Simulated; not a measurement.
# Density of states of PtTe₂

Moncheite (PtTe₂), trigonal, space group P3̄m1 (No. 164), with a = 4.010 Å and c = 5.201 Å. Calculated with the LDA functional (a plane-wave cutoff of 420 eV and 6 × 6 × 6 k-points); the density of states was taken on 12 × 12 × 10 k-points. Zero is the Fermi level. Much of the empty weight without a curve is what the projection leaves unassigned; the run counts them as Pt 6p, though other empty shells have a part in them.

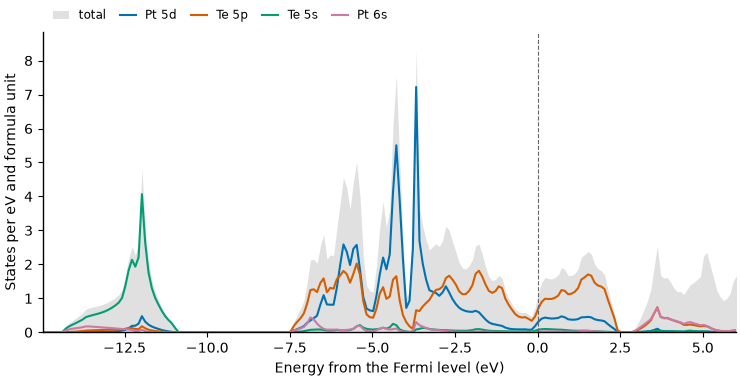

At the Fermi level lie 1.1 states per eV and formula unit, mainly Te 5p (62 %) with Pt 5d (26 %). From the Fermi level filled states run without a break down to −7.5 eV; the lowest 1 eV of this range is a mix of Te 5p (58 %), Pt 5d (25 %) and Pt 6s (13 %). The tallest filled peak in the plot stands near −3.7 eV and is mostly Pt 5d (78 %) with Te 5p (15 %).

Spin–orbit coupling is left out; with Pt and Te it would split and shift some states.

Run time: 11 s on 2 threads of Arm Neoverse V2, shared host (SCF, bands and DOS, LDA, Te2Pt, 3 atoms, k-mesh 6×6×6, cutoff 420 eV, dense mesh 12×12×10).
